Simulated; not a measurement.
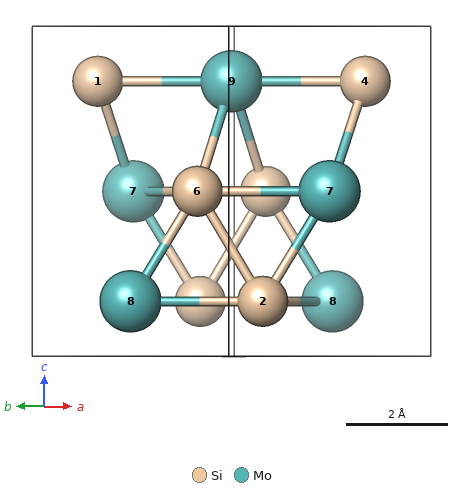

**Figure 1.** The structure as given in the input (ball-and-stick view of the cell of the calculation, seen at an oblique angle; atoms are numbered from 1 in the order of the input). An atom can appear more than once, as a periodic image. Near neighbours in the periodic cell (some may lie outside the picture): Si has 5 Mo at 2.56 to 2.66 Å and 5 Si at 2.55 to 2.66 Å; Mo has 10 Si at 2.56 to 2.66 Å.

# Band-structure calculation of MoSi2

The run: band-structure calculation of MoSi2 (P6₂22, 9 atoms in the cell). Method and program: DFT PBEsol, scalar-relativistic, plane waves, PAW, no spin polarisation.

The structure derives from a Materials Project entry. Figures and captions count atoms from 1; the log counts them from 0 in places.

Input:
```yaml
crystal:
  lattice:
    - [4.5744403097, 0.0, 0.0]
    - [-2.2872201549, 3.9615815163, 0.0]
    - [0.0, 0.0, 6.5665744474]
  atoms:
    - { symbol: Si, position: [0.1641675411, 0.8358324589, 0.8333333333] }
    - { symbol: Si, position: [0.3283350822, 0.1641675411, 0.1666666667] }
    - { symbol: Si, position: [0.8358324589, 0.6716649178, 0.5] }
    - { symbol: Si, position: [0.8358324589, 0.1641675411, 0.8333333333] }
    - { symbol: Si, position: [0.6716649178, 0.8358324589, 0.1666666667] }
    - { symbol: Si, position: [0.1641675411, 0.3283350822, 0.5] }
    - { symbol: Mo, position: [0.5, 0.0, 0.5] }
    - { symbol: Mo, position: [0.0, 0.5, 0.1666666667] }
    - { symbol: Mo, position: [0.5, 0.5, 0.8333333333] }
basis:
  ecutwfc: 420
kpoints:
  mp_grid: { grid: [9, 9, 6] }
  band_path:
    path:
      - [[0.0, 0.0, 0.0], [0.5, 0.0, 0.0], [0.33333333, 0.33333333, 0.0], [0.0, 0.0, 0.0], [0.0, 0.0, 0.5], [0.5, 0.0, 0.5], [0.33333333, 0.33333333, 0.5], [0.0, 0.0, 0.5]]
      - [[0.5, 0.0, 0.5], [0.5, 0.0, 0.0]]
      - [[0.33333333, 0.33333333, 0.5], [0.33333333, 0.33333333, 0.0]]
    npoints: 14
hamiltonian:
  xc: pbesol
scf:
  occupations: { method: gaussian, width: 0.01 }
  n_extra_bands: 22
output:
  forces: true
  stress: true
  eigenvalues: true
  populations: true
  dos: { projected: true, de: 0.02, nscf_kmesh: { grid: [14, 14, 9] } }
  bader: true
```

Launched with:
```bash
dft run input.yaml --threads 2 --pin off --max-ram 5120MiB --backend cpu --events-out ev --progress --plain --runs-dir out
```

Log:
```
scf.n_extra_bands = 22 over 33 filled bands (N_el = 66.0): the run solves 55 bands
Engine: dft, aarch64-unknown-linux-gnu
Pseudopotentials: kind: paw
Pseudopotential: Si, paw, valence charge 4, recommended cutoff 420 eV (normal), Si.paw
Pseudopotential: Mo, paw, valence charge 14, recommended cutoff 420 eV (normal), Mo.paw
Functional definition: PBEsol
  exchange = pbesol_x
  correlation = pbesol_c
Crystal: 9 atoms, lattice volume = 119.000 Å³
Basis set: ecut = 420 eV, 2331 PW (Γ), exchange–correlation on 64×64×90 points (8 copies of the dense FFT grid, shifted against one another)
Bands: 55, of which v1, the nominal top of the filled ones, is band 33 counted from 1 (32 counted from 0)
Symmetry: 12 space group operations
Space group: P6222 (ITA 180), of the structure as read, at distance tolerance 4.9e-5 Å
k-points: 48 of 486 (time reversal used)
Non-local potential: Si, projectors of the file, l = 0: 2, l = 1: 2, l = 2: 2
Non-local potential: Mo, projectors of the file, l = 0: 3, l = 1: 2, l = 2: 2, l = 3: 1
PAW form: soft (Blöchl's): semilocal exchange-correlation on the pseudo side does not see the compensation charge
PAW frozen core: Si, regenerated for the run's functional, and the local potential with it (the file was generated under x = pbe(κ = 0.804, μ = 0.2195149727645171), c = pbe(β = 0.06672455060314922))
PAW frozen core: Mo, regenerated for the run's functional, and the local potential with it (the file was generated under x = pbe(κ = 0.804, μ = 0.2195149727645171), c = pbe(β = 0.06672455060314922))
PAW one-centre angular grid: Si, 110 points (default); XC on 64 Gauss nodes
PAW one-centre angular grid: Mo, 590 points (default); XC on 64 Gauss nodes
Initial density: superposition of atomic densities (neutral atoms: chi_scale 0, normalization atom), corrected by the library's trained network
Initial wavefunctions: pseudopotential atomic-orbital guess
Functional: x = pbesol(κ = 0.804, μ = 0.12345679012345678), c = pbesol(β = 0.046)
SCF iter   1: F=—  HF=-18426.555692 eV  |F-HF|=—  |Δ(HF+E_count)|=         —  Δρ=6.60e-3  dr2=4.19e-2  ethr=1.77e-3  ⟨swp⟩=6.0  Hψ=11927  notcnv=0  defer=133
preconditioner: auto → Resta (q_TF=auto, 2.473 Å⁻¹)  ε∞=6.2  [insulator: Δε(μ)=0.189 eV  Ē_g=9.719 eV  σ=0.010 eV  W_gap=1.00  n_scr=22 (ndim 8)  ℏωp=22.1 eV  f_vac=0.000  D(μ)=0.00/eV (n_scr^D=0)  ε∞_Penn≈6.2]
SCF iter   2: F=—  HF=-18426.551814 eV  |F-HF|=—  |Δ(HF+E_count)|=   3.88e-3  Δρ=3.56e-3  dr2=1.14e-2  ethr=6.35e-5  ⟨swp⟩=1.1  Hψ=3078  notcnv=0  defer=490
SCF iter   3: F=—  HF=-18426.550195 eV  |F-HF|=—  |Δ(HF+E_count)|=   1.62e-3  Δρ=2.88e-4  dr2=1.34e-4  ethr=1.73e-5  ⟨swp⟩=2.1  Hψ=2794  notcnv=0  defer=736
SCF iter   4: F=—  HF=-18426.550172 eV  |F-HF|=—  |Δ(HF+E_count)|=   2.22e-5  Δρ=6.46e-5  dr2=3.90e-6  ethr=2.03e-7  ⟨swp⟩=2.0  Hψ=2757  notcnv=0  defer=736
SCF iter   5: F=—  HF=-18426.550083 eV  |F-HF|=—  |Δ(HF+E_count)|=   8.93e-5  Δρ=5.08e-6  dr2=2.20e-8  ethr=5.91e-9  ⟨swp⟩=2.0  Hψ=2888  notcnv=0  defer=736
SCF iter   6: F=-18426.550083 eV  HF=-18426.550083 eV  |F-HF|=5.57e-10  |Δ(HF+E_count)|=   3.60e-9  Δρ=9.11e-7  dr2=8.98e-10  ethr=3.33e-11  ⟨swp⟩=8.4  Hψ=12036  notcnv=0
SCF 1 converged in 6 iterations: F = -18426.550083 eV  dr2 = 8.98e-10
  greatest PAW one-centre occupation: 0.999 electrons in one spin orbital (limit 2), on the Mo atom at site 8 (counted from 0), in its partial waves of l = 0
NSCF: frozen V_eff on 129 k-points
NSCF: frozen V_eff on 120 k-points
SCF converged after 6 iterations
Free energy (F): -18426.550083 eV
Harris-Foulkes:  -18426.550083 eV  (|F-HF|=5.57e-10)
Internal energy: -18426.550083 eV  (E = F + TS)
E sigma→0 (E₀):  -18426.550083 eV
Fermi energy:    16.717430 eV
--- Per-component energies (eV) ---
  E_band       = -124.674508
  E_kinetic    = 1598.661725
  E_local      = -3416.818163  (includes V_loc(G=0)·N_el)
  E_nonlocal   = 585.378946
  E_hartree    = 1273.535231
  E_xc         = -891.434757
  E_vxc        = -987.786133  (∫ρ·V_xc dr)
  E_paw        = -12425.609573  (= ΣΔE_a)
  E_vpaw       = -451.179853  (= ΣTr[D̂ρ^β])
  E_aug_tail   = 0.000101  (compensation charges beyond the density's cutoff)
  E_ewald      = -5151.080856
  E_core_change = 0.817262  (= ΣΔE_core)
  E_smearing   = -0.000000  (= −TS)
  E_closure    = -0.000000  (closes the sum)
  Σ components = -18426.550083   (vs F -18426.550083, Δ=0.00e0)
--- Forces (eV/Å), atoms counted from 1 ---
  atom   1  Si     0.00092149    -0.00053202     0.00000000
  atom   2  Si     0.00092149     0.00053202     0.00000000
  atom   3  Si     0.00000000    -0.00106404     0.00000000
  atom   4  Si    -0.00092149     0.00053202     0.00000000
  atom   5  Si    -0.00092149    -0.00053202     0.00000000
  atom   6  Si    -0.00000000     0.00106404     0.00000000
  atom   7  Mo    -0.00000000     0.00000000     0.00000000
  atom   8  Mo     0.00000000     0.00000000    -0.00000000
  atom   9  Mo    -0.00000000     0.00000000    -0.00000000
  max |Σ_I F_I| component: 1.58e-16 eV/Å
--- Stress (GPa, compression-positive) ---
       -0.007166      -0.000000      -0.000000
        0.000000      -0.007166      -0.000000
       -0.000000      -0.000000       0.002173
  P = ⅓ Tr σ = -0.0041 GPa (-0.041 kbar)
--- Band table (eV; the first three rows and the last of 48) ---
  k-point 0: bands = ["-44.3484", "-44.3168", "-44.3168", "-18.6264", "-18.6239", "-18.6239", "-18.6123", "-18.6123", "-18.5221", "-18.4629", "-18.4629", "-18.4450", "2.5808", "5.6787", "5.6787", "9.3292", "10.0471", "10.0471", "10.6123", "10.6123", "11.4240", "11.7108", "11.7108", "12.0434", "12.9733", "12.9733", "13.4104", "13.4104", "13.6489", "13.6489", "13.9519", "14.5670", "15.8500", "18.6990", "19.0700", "19.0700", "19.2026", "19.2136", "19.4680", "19.4680", "19.7102", "19.7102", "20.1607", "20.1607", "20.3829", "20.4697", "20.8230", "20.8230", "21.2579", "21.2579", "22.2417", "24.0548", "24.1857", "24.1857", "25.6678"]
  k-point 1: bands = ["-44.3472", "-44.3236", "-44.3112", "-18.6527", "-18.6224", "-18.6203", "-18.6038", "-18.5874", "-18.5232", "-18.4878", "-18.4528", "-18.4413", "2.6840", "4.8702", "6.4819", "9.4120", "9.9168", "10.3065", "10.3402", "10.9421", "10.9616", "11.4399", "11.5906", "11.7989", "13.2307", "13.2437", "13.2614", "13.6609", "13.6923", "13.7475", "14.0757", "14.6233", "16.0718", "18.7841", "18.8553", "19.1136", "19.1560", "19.2348", "19.2434", "19.2497", "19.5843", "19.7215", "20.0153", "20.1072", "20.2789", "20.3285", "20.6277", "21.0765", "21.1156", "22.4500", "22.5603", "23.6675", "23.7592", "23.9931", "24.9936"]
  k-point 2: bands = ["-44.3435", "-44.3309", "-44.3076", "-18.6711", "-18.6257", "-18.6123", "-18.5986", "-18.5471", "-18.5251", "-18.5102", "-18.4749", "-18.4269", "2.9881", "4.1174", "7.2057", "9.6449", "9.7525", "9.9759", "10.1646", "11.0566", "11.1920", "11.2537", "11.2947", "11.4680", "13.0469", "13.1258", "13.2609", "13.3757", "14.0222", "14.4496", "14.5861", "14.8907", "16.3349", "18.7570", "18.7692", "18.8324", "19.1791", "19.2475", "19.3154", "19.3738", "19.4026", "19.5225", "19.6731", "19.8804", "20.0160", "20.2529", "20.7830", "21.0192", "21.1248", "22.4646", "23.2037", "23.2395", "23.7273", "24.0575", "24.8849"]
  k-point 47: bands = ["-44.3373", "-44.3219", "-44.3219", "-18.6716", "-18.6619", "-18.6619", "-18.5724", "-18.5724", "-18.5492", "-18.4608", "-18.4608", "-18.4208", "5.6081", "5.6081", "5.8822", "6.9832", "6.9832", "8.3381", "10.6064", "10.8262", "10.8262", "11.6555", "12.7932", "12.7932", "13.3507", "13.3507", "13.4337", "13.5047", "14.7976", "14.7976", "15.1690", "15.1690", "16.0762", "17.2953", "17.8816", "17.8816", "18.5171", "18.5171", "18.6960", "18.9319", "18.9319", "19.9778", "20.1964", "20.7980", "20.7980", "21.8343", "21.8343", "21.8461", "22.5863", "22.6253", "23.1789", "23.1789", "23.9533", "23.9533", "26.1953"]
--- Löwdin populations: 9 sites ---
  site symbol       q [e]
     0     Si      3.8305
     1     Si      3.8305
     2     Si      3.8305
     3     Si      3.8305
     4     Si      3.8305
     5     Si      3.8305
     6     Mo     14.1151
     7     Mo     14.1151
     8     Mo     14.1151
  spilling = 0.010179 (of n_electrons = 66.000000)
--- Bader charges: 9 sites ---
  site symbol  charge [e]  shift [e]
     0     Si     -0.0367     0.0018
     1     Si     -0.0366     0.0018
     2     Si     -0.0365     0.0018
     3     Si     -0.0365     0.0018
     4     Si     -0.0365     0.0018
     5     Si     -0.0367     0.0018
     6     Mo      0.0732     0.0036
     7     Mo      0.0732     0.0036
     8     Mo      0.0732     0.0036
  estimated error of the sums over rays = 1.1e-3 e
```

File bader_charges.tsv:
```
# site	symbol	x_ang	y_ang	z_ang	partial_charge_e	electrons	volume_ang3	relative_density_drop	shared_charge_e	partial_wave_shift_e
# quadrature_error_electrons = 1.1e-3
0	Si	-1.1608	3.3112	5.4721	-0.03667	14.03667	12.57	-	-0.03667	0.00182
1	Si	1.1265	0.6504	1.0944	-0.03665	14.03665	12.57	-	-0.03665	0.00182
2	Si	2.2872	2.6609	3.2833	-0.03649	14.03649	12.57	-	-0.03649	0.00182
3	Si	3.4480	0.6504	5.4721	-0.03652	14.03652	12.57	-	-0.03652	0.00182
4	Si	1.1608	3.3112	1.0944	-0.03651	14.03651	12.57	-	-0.03651	0.00182
5	Si	0.0000	1.3007	3.2833	-0.03668	14.03668	12.57	-	-0.03668	0.00182
6	Mo	2.2872	0.0000	3.2833	0.07317	41.92683	14.53	-	0.07317	0.00364
7	Mo	-1.1436	1.9808	1.0944	0.07317	41.92683	14.53	-	0.07317	0.00364
8	Mo	1.1436	1.9808	5.4721	0.07317	41.92683	14.53	-	0.07317	0.00364
```

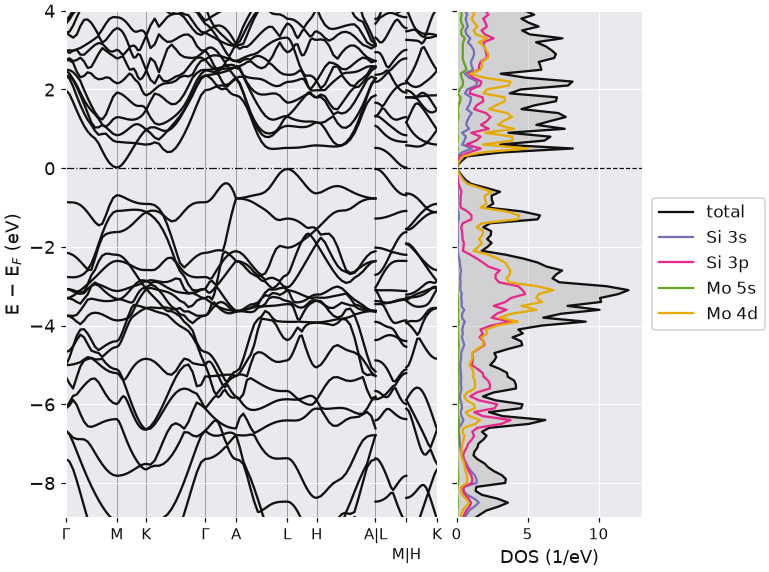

**Figure 2.** Band structure along Γ–M–K–Γ–A–L–H–A|L–M|H–K and density of states (projected on Löwdin-orthogonalised atomic shells), with energies from the Fermi level.

Key numbers:

- outcome: converged
- space group (tolerance 0.01 Å): P6₂22 (180)
- electrons treated: 66
- free energy: −18426.5501 eV
- Fermi energy: 16.717 eV
- gap on the k-point mesh: 0.17 eV
- gap on the band path: 0.04 eV
- pressure: 0.00 GPa
- largest force (length of the vector): 0.001 eV/Å
- hardware: 2 threads of Arm Neoverse V1, 112 GiB of memory available, shared host
- wall time: 2.3 min (CPU time 4.7 min)
- peak memory: 0.74 GiB
